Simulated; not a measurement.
# TmH: what a guessed cell relaxes into

Aim: relax a trial structure of TmH and see where it ends.

Method: DFT PBE, scalar-relativistic, plane waves, PAW; 4f electrons in the core of a trivalent norm-conserving potential.

3 further runs of the same task are left out: 2 that didn't finish, 1 set aside as unsound or not needed.

## Step 1: Starting point

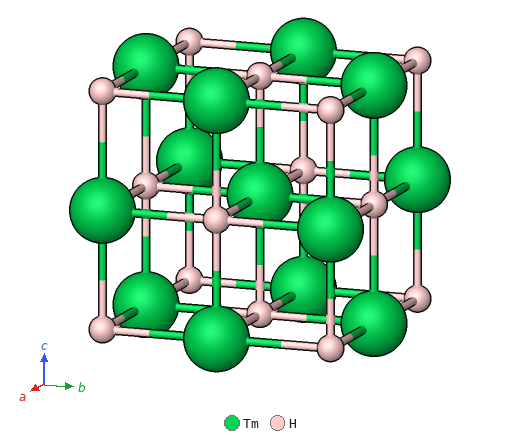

Start, viewed slightly off an axis; thulium green, hydrogen pink. Atoms on the faces are drawn again on the opposite ones. The cell drawn here is the conventional one.

Structure file:

```cif
data_structure
_symmetry_space_group_name_H-M 'P 1'
_symmetry_Int_Tables_number 1
_cell_length_a 3.6725
_cell_length_b 3.6725
_cell_length_c 3.6725
_cell_angle_alpha 60.000
_cell_angle_beta 60.000
_cell_angle_gamma 60.000
_cell_volume 35.02
loop_
_atom_site_label
_atom_site_type_symbol
_atom_site_fract_x
_atom_site_fract_y
_atom_site_fract_z
_atom_site_occupancy
Tm1 Tm 0.50000 0.50000 0.50000 1
H1 H 0.00000 0.00000 0.00000 1
```

The cell is invented: species swapped into a database cell of BaS (Fm-3m, No. 225), with H on the Ba sites and Tm on the S sites. The dimensions are guesses.

## Step 2: Probe: one point on a coarse mesh

Contents of input.yaml:

```yaml
crystal:
  lattice:
    - [0.0, 2.59683351, 2.59683351]
    - [2.59683351, 0.0, 2.59683351]
    - [2.59683351, 2.59683351, 0.0]
  atoms:
    - { symbol: Tm, position: [0.5, 0.5, 0.5] }
    - { symbol: H, position: [0.0, 0.0, 0.0] }
basis:
  ecutwfc: 690
kpoints:
  mp_grid: { grid: [6, 6, 6] }
hamiltonian:
  xc: pbe
  pseudopotentials:
    kind: paw
    paw: { Tm: "pseudopotentials/pbe/nc/lanthanide_3plus/Tm.nc.paw" }
scf:
  occupations: { method: gaussian, width: 0.1 }
  lower_state_search: "off"
output:
  forces: true
  stress: true
  eigenvalues: true
```

Run with:

```
> dft run input.yaml --threads 1 --pin off --max-ram 2560MiB --backend cpu --events-out ev --progress --plain --runs-dir out
```

The program printed, shortened:

```text
[...]
SCF converged after 6 iterations
Free energy (F): -1264.129821 eV
[...]
E sigma→0 (E₀):  -1264.127986 eV
Entropy (-TS):   -0.003671 eV (-1.836 meV/atom)
Fermi energy:    9.260979 eV
[...]
--- Forces (eV/Å), atoms counted from 1 ---
  atom   1  Tm     0.00000000    -0.00000000     0.00000000
  atom   2  H     -0.00000000     0.00000000     0.00000000
[...]
--- Stress (GPa, compression-positive) ---
      -10.731212      -0.000000       0.000000
        0.000000     -10.731212       0.000000
        0.000000      -0.000000     -10.731212
  P = ⅓ Tr σ = -10.7312 GPa (-107.312 kbar)
--- Band table (eV; the first three rows and the last of 16) ---
  k-point 0: bands = ["-43.8491", "-16.4538", "-16.4538", "-16.4538", "1.5541", "10.9362", "10.9362", "10.9362", "12.8568", "12.8568"]
[...]
```

Wall time 2.1 s (1 thread of AMD EPYC (Zen 3), shared host); peak memory 0.28 GiB.

From the probe: pressure -10.7 GPa, largest force 0.00 eV/Å, gap on this mesh none (metal). A guess like this is first relaxed loosely on the coarse mesh.

## Step 3: Coarse relaxation

Changes to input.yaml since step 2:

```diff
@@ -24 +24,6 @@
   eigenvalues: true
+relax:
+  adjacent_minimum: "off"
+  f_tol: 0.04
+  max_steps: 70
+  cell: { stress_tol: 0.4 }
```

Run with:

```
> dft run input.yaml --threads 1 --pin off --max-ram 2560MiB --backend cpu --events-out ev --progress --plain --runs-dir out
```

The program printed:

```text
Warning: RAYON_NUM_THREADS=1 ignored (pool sized by the plan → 1); use --threads N
Tm: read from a norm-conserving record beside PAW files; such a site has no one-centre terms, and under a hybrid no exact exchange with its core (scaled_semilocal), whatever hamiltonian.pseudopotentials.frozen_core_exchange says
Engine: dft, x86_64-unknown-linux-gnu
Pseudopotentials: kind: paw
Pseudopotential: Tm, nc, valence charge 11, recommended cutoff 680.284656 eV (normal), <dir>
Pseudopotential: H, paw, valence charge 1, recommended cutoff 420 eV (normal), H.paw
Functional definition: PBE
  parameter kappa = 0.804
  parameter beta = 0.06672455060314922
  exchange = pbe_x(kappa = kappa, mu = beta*pi^2/3)
  correlation = pbe_c(beta = beta)
Crystal: 2 atoms, lattice volume = 35.024 Å³
Basis set: ecut = 690 eV, 1459 PW (Γ), exchange–correlation on 64×64×64 points (8 copies of the dense FFT grid, shifted against one another)
Bands: 10, of which v1, the nominal top of the filled ones, is band 6 counted from 1 (5 counted from 0)
Symmetry: 48 space group operations
Space group: Fm-3m (ITA 225), of the structure as read, at distance tolerance 3.3e-5 Å
k-points: 16 of 216
Non-local potential: Tm, projectors of the file, l = 0: 2, l = 1: 2, l = 2: 2, l = 3: 1
Non-local potential: H, projectors of the file, l = 0: 2, l = 1: 1
PAW form: soft (Blöchl's): semilocal exchange-correlation on the pseudo side does not see the compensation charge
PAW one-centre angular grid: H, 110 points (default); XC on 64 Gauss nodes
Initial density: superposition of atomic densities (chi_scale 0.1, normalization cell, long waves kept (reshape's long-wave potential 0.00 eV rms))
Initial wavefunctions: pseudopotential atomic-orbital guess
Functional: x = pbe(κ = 0.804, μ = 0.2195149727645171), c = pbe(β = 0.06672455060314922)
SCF iter   1: F=—  HF=-1264.282319 eV  |F-HF|=—  |Δ(HF+E_count)|=         —  Δρ=3.11e-2  dr2=4.44e-1  ethr=3.10e-3  ⟨swp⟩=4.9  Hψ=888  notcnv=0
preconditioner: auto → none  [insulator: Δε(μ)=0.253 eV  Ē_g=6.472 eV  σ=0.100 eV  W_gap=0.76  n_scr=8 (ndim 8)  ℏωp=12.5 eV  f_vac=0.000  D(μ)=0.71/eV (n_scr^D=0)  ε∞_Penn≈4.8]
SCF iter   2: F=—  HF=-1264.125628 eV  |F-HF|=—  |Δ(HF+E_count)|=   1.57e-1  Δρ=7.07e-3  dr2=1.05e-2  ethr=3.10e-3  ⟨swp⟩=2.2  Hψ=357  notcnv=0  defer=3
SCF iter   3: F=—  HF=-1264.128877 eV  |F-HF|=—  |Δ(HF+E_count)|=   3.25e-3  Δρ=3.15e-3  dr2=1.59e-3  ethr=8.79e-5  ⟨swp⟩=2.7  Hψ=230  notcnv=0  defer=3
SCF iter   4: F=—  HF=-1264.129836 eV  |F-HF|=—  |Δ(HF+E_count)|=   9.58e-4  Δρ=3.02e-4  dr2=2.56e-5  ethr=1.33e-5  ⟨swp⟩=2.4  Hψ=217  notcnv=0  defer=3
SCF iter   5: F=—  HF=-1264.129822 eV  |F-HF|=—  |Δ(HF+E_count)|=   1.34e-5  Δρ=1.01e-4  dr2=2.23e-6  ethr=2.14e-7  ⟨swp⟩=2.2  Hψ=249  notcnv=0  defer=3
SCF iter   6: F=-1264.129821 eV  HF=-1264.129821 eV  |F-HF|=7.89e-9  |Δ(HF+E_count)|=   9.00e-7  Δρ=7.46e-6  dr2=5.31e-9  ethr=8.33e-10  ⟨swp⟩=4.4  Hψ=699  notcnv=0
SCF 1 converged in 6 iterations: F = -1264.129821 eV  dr2 = 5.31e-9
relax step   1: F+E_penalty+E_count = -1264.12982129 eV  Δ(F+E_penalty+E_count) = +0.000e0 eV  max|allowed force component| = 1.904e-29 eV/Å  Δτ_max = 0.0000 Å  P = -10.731 GPa  Ω = 35.024 Å³  (6 SCF iters, dr2 threshold 1.00e-7 eV, accepted)
Crystal: 2 atoms, lattice volume = 30.147 Å³
Basis set: ecut = 690 eV, 1243 PW (Γ), exchange–correlation on 64×64×64 points (8 copies of the dense FFT grid, shifted against one another)
Initial density: handed on by an earlier stage of this run
Initial wavefunctions: those handed on with the density
iter 1 solved again at ethr=6.01e-5 eV; its pass at ethr=3.10e-3 eV (dr2=7.21e-3 eV) is discarded
SCF iter   1: F=—  HF=-1264.381869 eV  |F-HF|=—  |Δ(HF+E_count)|=         —  Δρ=6.02e-3  dr2=7.46e-3  ethr=6.01e-5  ⟨swp⟩=1.0  Hψ=1192  notcnv=0
preconditioner: auto → none  [insulator: Δε(μ)=0.523 eV  Ē_g=6.846 eV  σ=0.100 eV  W_gap=0.88  n_scr=8 (ndim 8)  ℏωp=13.5 eV  f_vac=0.000  D(μ)=0.67/eV (n_scr^D=0)  ε∞_Penn≈4.9]
SCF iter   2: F=—  HF=-1264.380321 eV  |F-HF|=—  |Δ(HF+E_count)|=   1.55e-3  Δρ=2.04e-3  dr2=6.35e-4  ethr=6.01e-5  ⟨swp⟩=1.9  Hψ=177  notcnv=0
SCF iter   3: F=—  HF=-1264.380413 eV  |F-HF|=—  |Δ(HF+E_count)|=   9.20e-5  Δρ=5.23e-4  dr2=3.88e-5  ethr=5.30e-6  ⟨swp⟩=1.6  Hψ=173  notcnv=0
SCF iter   4: F=—  HF=-1264.380432 eV  |F-HF|=—  |Δ(HF+E_count)|=   1.91e-5  Δρ=2.52e-5  dr2=8.01e-8  ethr=1.67e-9  ⟨swp⟩=4.9  Hψ=875  notcnv=0
SCF iter   5: F=-1264.380432 eV  HF=-1264.380432 eV  |F-HF|=7.43e-10  |Δ(HF+E_count)|=   7.75e-8  Δρ=2.72e-6  dr2=8.15e-10  ethr=6.68e-10  ⟨swp⟩=2.0  Hψ=505  notcnv=0
SCF 2 converged in 5 iterations: F = -1264.380432 eV  dr2 = 8.15e-10
relax step   2: F+E_penalty+E_count = -1264.38043233 eV  Δ(F+E_penalty+E_count) = -2.506e-1 eV  max|allowed force component| = 7.954e-30 eV/Å  Δτ_max = 0.0000 Å  P = -4.314 GPa  Ω = 30.147 Å³  energy of the carried Pulay correction = +9.160e-3 eV  (5 SCF iters, dr2 threshold 2.00e-7 eV, accepted)
Crystal: 2 atoms, lattice volume = 27.574 Å³
Basis set: ecut = 690 eV, 1139 PW (Γ), exchange–correlation on 64×64×64 points (8 copies of the dense FFT grid, shifted against one another)
iter 1 solved again at ethr=3.19e-5 eV; its pass at ethr=3.10e-3 eV (dr2=3.83e-3 eV) is discarded
SCF iter   1: F=—  HF=-1264.410838 eV  |F-HF|=—  |Δ(HF+E_count)|=         —  Δρ=4.46e-3  dr2=4.03e-3  ethr=3.19e-5  ⟨swp⟩=1.0  Hψ=1174  notcnv=0
preconditioner: auto → none  [insulator: Δε(μ)=0.646 eV  Ē_g=7.279 eV  σ=0.100 eV  W_gap=0.88  n_scr=8 (ndim 8)  ℏωp=14.1 eV  f_vac=0.000  D(μ)=0.65/eV (n_scr^D=0)  ε∞_Penn≈4.8]
SCF iter   2: F=—  HF=-1264.409731 eV  |F-HF|=—  |Δ(HF+E_count)|=   1.11e-3  Δρ=1.37e-3  dr2=2.66e-4  ethr=3.19e-5  ⟨swp⟩=2.0  Hψ=178  notcnv=0
SCF iter   3: F=—  HF=-1264.409758 eV  |F-HF|=—  |Δ(HF+E_count)|=   2.69e-5  Δρ=3.52e-4  dr2=1.64e-5  ethr=2.22e-6  ⟨swp⟩=2.0  Hψ=182  notcnv=0
SCF iter   4: F=—  HF=-1264.409766 eV  |F-HF|=—  |Δ(HF+E_count)|=   8.08e-6  Δρ=1.29e-5  dr2=2.87e-8  ethr=1.67e-9  ⟨swp⟩=4.8  Hψ=834  notcnv=0
SCF iter   5: F=-1264.409766 eV  HF=-1264.409766 eV  |F-HF|=8.65e-10  |Δ(HF+E_count)|=  7.83e-10  Δρ=2.31e-6  dr2=1.54e-9  ethr=2.39e-10  ⟨swp⟩=2.1  Hψ=551  notcnv=0
SCF 3 converged in 5 iterations: F = -1264.409766 eV  dr2 = 1.54e-9
relax step   3: F+E_penalty+E_count = -1264.40976614 eV  Δ(F+E_penalty+E_count) = -2.933e-2 eV  max|allowed force component| = 7.930e-30 eV/Å  Δτ_max = 0.0000 Å  P = +1.765 GPa  Ω = 27.574 Å³  energy of the carried Pulay correction = +1.457e-2 eV  (5 SCF iters, dr2 threshold 2.00e-7 eV, accepted)
Crystal: 2 atoms, lattice volume = 28.274 Å³
Basis set: ecut = 690 eV, 1211 PW (Γ), exchange–correlation on 64×64×64 points (8 copies of the dense FFT grid, shifted against one another)
iter 1 solved again at ethr=2.96e-6 eV; its pass at ethr=3.10e-3 eV (dr2=3.55e-4 eV) is discarded
SCF iter   1: F=—  HF=-1264.411802 eV  |F-HF|=—  |Δ(HF+E_count)|=         —  Δρ=1.35e-3  dr2=3.99e-4  ethr=2.96e-6  ⟨swp⟩=1.9  Hψ=1131  notcnv=0
preconditioner: auto → none  [insulator: Δε(μ)=0.613 eV  Ē_g=7.113 eV  σ=0.100 eV  W_gap=0.88  n_scr=8 (ndim 8)  ℏωp=14.0 eV  f_vac=0.000  D(μ)=0.65/eV (n_scr^D=0)  ε∞_Penn≈4.9]
SCF iter   2: F=—  HF=-1264.411686 eV  |F-HF|=—  |Δ(HF+E_count)|=   1.16e-4  Δρ=3.90e-4  dr2=2.27e-5  ethr=2.96e-6  ⟨swp⟩=2.0  Hψ=181  notcnv=0
SCF iter   3: F=—  HF=-1264.411689 eV  |F-HF|=—  |Δ(HF+E_count)|=   3.63e-6  Δρ=1.05e-4  dr2=1.53e-6  ethr=1.89e-7  ⟨swp⟩=1.9  Hψ=180  notcnv=0
SCF iter   4: F=-1264.411690 eV  HF=-1264.411690 eV  |F-HF|=1.28e-9  |Δ(HF+E_count)|=   8.10e-7  Δρ=3.75e-6  dr2=1.64e-9  ethr=1.67e-9  ⟨swp⟩=5.4  Hψ=781  notcnv=0
SCF 4 converged in 4 iterations: F = -1264.411690 eV  dr2 = 1.64e-9
relax step   4: F+E_penalty+E_count = -1264.41169004 eV  Δ(F+E_penalty+E_count) = -1.924e-3 eV  max|allowed force component| = 1.163e-29 eV/Å  Δτ_max = 0.0000 Å  P = -0.154 GPa  Ω = 28.274 Å³  energy of the carried Pulay correction = +1.305e-2 eV  (4 SCF iters, dr2 threshold 2.00e-7 eV, accepted)
Basis set: ecut = 690 eV, 1211 PW (Γ), exchange–correlation on 60×60×60 points (8 copies of the dense FFT grid, shifted against one another)
Initial wavefunctions: pseudopotential atomic-orbital guess (no wavefunctions were taken with the density)
iter 1 solved again at ethr=6.51e-8 eV; its pass at ethr=3.10e-3 eV (dr2=7.81e-6 eV) is discarded
SCF iter   1: F=—  HF=-1264.406643 eV  |F-HF|=—  |Δ(HF+E_count)|=         —  Δρ=5.74e-4  dr2=5.21e-6  ethr=6.51e-8  ⟨swp⟩=3.1  Hψ=1393  notcnv=0
preconditioner: auto → none  [insulator: Δε(μ)=0.612 eV  Ē_g=7.123 eV  σ=0.100 eV  W_gap=0.88  n_scr=8 (ndim 8)  ℏωp=14.0 eV  f_vac=0.000  D(μ)=0.65/eV (n_scr^D=0)  ε∞_Penn≈4.8]
SCF iter   2: F=—  HF=-1264.406664 eV  |F-HF|=—  |Δ(HF+E_count)|=   2.10e-5  Δρ=2.88e-4  dr2=1.30e-6  ethr=4.34e-8  ⟨swp⟩=1.2  Hψ=173  notcnv=0
SCF iter   3: F=—  HF=-1264.406671 eV  |F-HF|=—  |Δ(HF+E_count)|=   6.96e-6  Δρ=2.62e-6  dr2=6.85e-10  ethr=1.07e-11  ⟨swp⟩=3.9  Hψ=704  notcnv=0
SCF iter   4: F=-1264.406671 eV  HF=-1264.406671 eV  |F-HF|=8.50e-11  |Δ(HF+E_count)|=  6.07e-10  Δρ=7.50e-7  dr2=3.35e-11  ethr=5.71e-12  ⟨swp⟩=2.0  Hψ=553  notcnv=0
SCF 5 converged in 4 iterations: F = -1264.406671 eV  dr2 = 3.35e-11
relax step   5: F+E_penalty+E_count = -1264.40667056 eV  Δ(F+E_penalty+E_count) = +5.019e-3 eV  max|allowed force component| = 9.520e-30 eV/Å  Δτ_max = 0.0000 Å  P = -0.470 GPa  Ω = 28.274 Å³  stress off target by 4.70e-1 GPa  SCF on the basis re-selected at this cell (its energy is not comparable with the rows above)  (4 SCF iters)
basis re-selected at this cell: Δ(F+E_penalty+E_count) = +5.019e-3 eV, ΔP = -0.316 GPa vs the last step (what re-selecting the basis moved, of the pressure what is left beyond the Pulay correction that the steps carried, after the strain that the cell walked since its last selection, with what the two solves' SCF thresholds leave and, on support functions, any second-order correction that the steps lacked; it is no measure of the basis error at this ecutwfc). The dense FFT grid was sized anew with the basis: this SCF ran on 30×30×30 points, the steps before it on 32×32×32, so part of this shift can come from that change (see relax.cell in the input reference). This SCF's stress stands 4.70e-1 GPa from its target on what of the cell is left free (relax.cell.stress_tol is 4.00e-1 GPa) and its largest allowed force component is 9.52e-30 eV/Å (relax.f_tol is 4.00e-2 eV/Å): not within both, so this SCF does not close the relaxation
Crystal: 2 atoms, lattice volume = 28.099 Å³
Basis set: ecut = 690 eV, 1139 PW (Γ), exchange–correlation on 60×60×60 points (8 copies of the dense FFT grid, shifted against one another)
iter 1 solved again at ethr=1.66e-7 eV; its pass at ethr=3.10e-3 eV (dr2=1.99e-5 eV) is discarded
SCF iter   1: F=—  HF=-1264.407325 eV  |F-HF|=—  |Δ(HF+E_count)|=         —  Δρ=3.29e-4  dr2=2.32e-5  ethr=1.66e-7  ⟨swp⟩=2.0  Hψ=1091  notcnv=0
preconditioner: auto → none  [insulator: Δε(μ)=0.621 eV  Ē_g=7.156 eV  σ=0.100 eV  W_gap=0.88  n_scr=8 (ndim 8)  ℏωp=14.0 eV  f_vac=0.000  D(μ)=0.65/eV (n_scr^D=0)  ε∞_Penn≈4.8]
SCF iter   2: F=—  HF=-1264.407319 eV  |F-HF|=—  |Δ(HF+E_count)|=   6.58e-6  Δρ=9.60e-5  dr2=1.34e-6  ethr=1.66e-7  ⟨swp⟩=2.1  Hψ=183  notcnv=0
SCF iter   3: F=-1264.407319 eV  HF=-1264.407319 eV  |F-HF|=4.43e-8  |Δ(HF+E_count)|=   1.22e-7  Δρ=2.70e-5  dr2=9.33e-8  ethr=1.67e-9  ⟨swp⟩=5.6  Hψ=750  notcnv=0
SCF 6 converged in 3 iterations: F = -1264.407319 eV  dr2 = 9.33e-8
relax step   6: F+E_penalty+E_count = -1264.40731882 eV  Δ(F+E_penalty+E_count) = -6.483e-4 eV  max|allowed force component| = 7.404e-30 eV/Å  Δτ_max = 0.0000 Å  P = +0.002 GPa  Ω = 28.099 Å³  energy of the carried Pulay correction = +3.909e-4 eV  (3 SCF iters, dr2 threshold 2.00e-7 eV, accepted)
iter 1 solved again at ethr=3.30e-8 eV; its pass at ethr=3.10e-3 eV (dr2=3.96e-6 eV) is discarded
SCF iter   1: F=—  HF=-1264.406808 eV  |F-HF|=—  |Δ(HF+E_count)|=         —  Δρ=4.63e-5  dr2=1.18e-7  ethr=3.30e-8  ⟨swp⟩=3.3  Hψ=1412  notcnv=0
preconditioner: auto → none  [insulator: Δε(μ)=0.621 eV  Ē_g=7.154 eV  σ=0.100 eV  W_gap=0.88  n_scr=8 (ndim 8)  ℏωp=14.0 eV  f_vac=0.000  D(μ)=0.65/eV (n_scr^D=0)  ε∞_Penn≈4.8]
SCF iter   2: F=—  HF=-1264.406808 eV  |F-HF|=—  |Δ(HF+E_count)|=   5.99e-7  Δρ=2.33e-5  dr2=3.08e-8  ethr=9.86e-10  ⟨swp⟩=1.0  Hψ=160  notcnv=0
SCF iter   3: F=-1264.406808 eV  HF=-1264.406808 eV  |F-HF|=3.41e-12  |Δ(HF+E_count)|=   4.51e-8  Δρ=3.68e-7  dr2=1.83e-11  ethr=1.07e-11  ⟨swp⟩=3.1  Hψ=662  notcnv=0
SCF 7 converged in 3 iterations: F = -1264.406808 eV  dr2 = 1.83e-11
relax step   7: F+E_penalty+E_count = -1264.40680824 eV  Δ(F+E_penalty+E_count) = +5.106e-4 eV  max|allowed force component| = 7.954e-30 eV/Å  Δτ_max = 0.0000 Å  P = -0.015 GPa  Ω = 28.099 Å³  stress off target by 1.47e-2 GPa  SCF on the basis re-selected at this cell (its energy is not comparable with the rows above)  (3 SCF iters)
basis re-selected at this cell: Δ(F+E_penalty+E_count) = +5.106e-4 eV, ΔP = -0.017 GPa vs the last step (what re-selecting the basis moved, of the pressure what is left beyond the Pulay correction that the steps carried, after the strain that the cell walked since its last selection, with what the two solves' SCF thresholds leave and, on support functions, any second-order correction that the steps lacked; it is no measure of the basis error at this ecutwfc). This SCF's stress stands 1.47e-2 GPa from its target on what of the cell is left free (relax.cell.stress_tol is 4.00e-1 GPa) and its largest allowed force component is 7.95e-30 eV/Å (relax.f_tol is 4.00e-2 eV/Å): within both
SCF converged after 3 iterations
Free energy (F): -1264.406808 eV
Harris-Foulkes:  -1264.406808 eV  (|F-HF|=3.41e-12)
Internal energy: -1264.403538 eV  (E = F + TS)
E sigma→0 (E₀):  -1264.405173 eV
Entropy (-TS):   -0.003270 eV (-1.635 meV/atom)
Fermi energy:    12.027018 eV
--- Per-component energies (eV) ---
  E_band       = -127.962905
  E_kinetic    = 327.977426
  E_local      = -540.916290  (includes V_loc(G=0)·N_el)
  E_nonlocal   = -16.641917
  E_hartree    = 163.118249
  E_xc         = -327.215744
  E_vxc        = -224.046413  (∫ρ·V_xc dr)
  E_paw        = -0.461814  (= ΣΔE_a)
  E_vpaw       = -0.572263  (= ΣTr[D̂ρ^β])
  E_aug_tail   = 0.000006  (compensation charges beyond the density's cutoff)
  E_ewald      = -870.263454
  E_smearing   = -0.003270  (= −TS)
  E_closure    = -0.000000  (closes the sum)
  Σ components = -1264.406808   (vs F -1264.406808, Δ=0.00e0)
--- Forces (eV/Å), atoms counted from 1 ---
  atom   1  Tm     0.00000000    -0.00000000     0.00000000
  atom   2  H     -0.00000000     0.00000000     0.00000000
  max |Σ_I F_I| component: 1.56e-29 eV/Å
--- Stress (GPa, compression-positive) ---
       -0.014748      -0.000000      -0.000000
       -0.000000      -0.014748      -0.000000
       -0.000000      -0.000000      -0.014748
  P = ⅓ Tr σ = -0.0147 GPa (-0.147 kbar)
--- Band table (eV; the first three rows and the last of 16) ---
  k-point 0: bands = ["-40.5754", "-13.0978", "-13.0978", "-13.0978", "3.2981", "13.7831", "13.7831", "13.7831", "16.2784", "16.2784"]
  k-point 1: bands = ["-40.5620", "-13.2987", "-13.1217", "-13.1217", "4.0172", "12.7566", "14.0343", "14.0343", "15.8751", "15.8751"]
  k-point 2: bands = ["-40.5352", "-13.6764", "-13.1680", "-13.1680", "5.7838", "10.5508", "13.5791", "13.5791", "16.7227", "16.9419"]
  k-point 15: bands = ["-40.5041", "-13.6763", "-13.4666", "-13.3736", "6.0520", "11.1332", "12.5997", "14.6944", "18.9651", "19.6206"]
--- Relaxed structure (5 steps of the walk, 5 accepted, 2 SCFs on fresh bases) ---
  F+E_penalty+E_count = -1264.40680824 eV   max|allowed force component| = 7.954e-30 eV/Å   (the final SCF, on the basis selected at the relaxed cell)
  cell:  # Å, volume = 28.0989 Å³
    - [-1.812043982878703e-33, 2.412977999135679, 2.412977999135679]
    - [2.412977999135679, -2.0190337893761246e-33, 2.412977999135679]
    - [2.412977999135679, 2.412977999135679, -3.025326394746311e-34]
  atoms:
    - { symbol: Tm, position: [0.5, 0.5, 0.5] }
    - { symbol: H, position: [1.274703241150527e-35, -5.021558222739734e-36, -2.3562696275779725e-35] }
```

Run time: 15 s. Hardware: 1 thread of AMD EPYC (Zen 3), shared host; peak memory 0.3 GiB.

Step by step:

| step | energy from step 1 (eV/cell) | largest force component (eV/Å) | pressure (GPa) | volume (Å³) |
| --- | --- | --- | --- | --- |
| 1 | 0.0000 | 0.0000 | -10.73 | 35.02 |
| 2 | -0.2506 | 0.0000 | -4.31 | 30.15 |
| 3 | -0.2799 | 0.0000 | 1.76 | 27.57 |
| 4 | -0.2819 | 0.0000 | -0.15 | 28.27 |
| 5 | -0.2768 | 0.0000 | -0.47 | 28.27 |
| 6 | -0.2775 | 0.0000 | 0.00 | 28.10 |
| 7 | -0.2770 | 0.0000 | -0.01 | 28.10 |

Step 1 is the start. Steps 5, 7 each repeat the geometry before them on a plane-wave basis chosen anew, so the energy can jump there without any move.

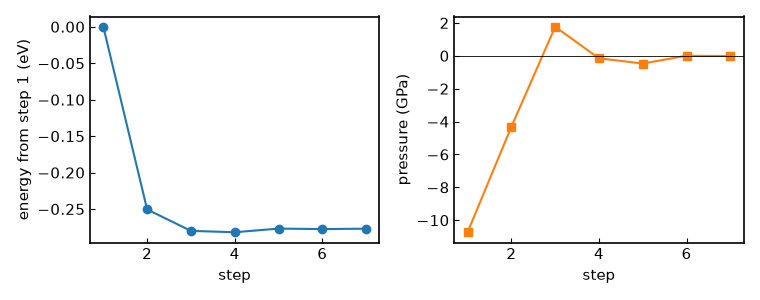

Energy and pressure along the relaxation.

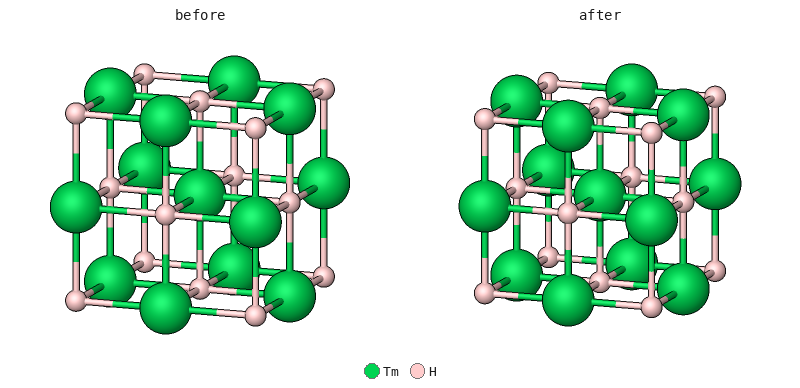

Before and after, at one scale.

Lengths and angles in the start's conventional setting:

|  | before | after | change |
| --- | --- | --- | --- |
| a (Å) | 5.194 | 4.826 | -7.1 % |
| b (Å) | 5.194 | 4.826 | -7.1 % |
| c (Å) | 5.194 | 4.826 | -7.1 % |
| volume (Å³/atom) | 17.51 | 14.05 | -19.8 % |
| shortest distance (Å) | 2.597 | 2.413 | -7.1 % |
| space group (0.01 Å) | Fm-3m | Fm-3m | same |

Forces and stress were held to the start's 48 operations: a distortion of lower symmetry was not tested.

[end of part 1 of 2]
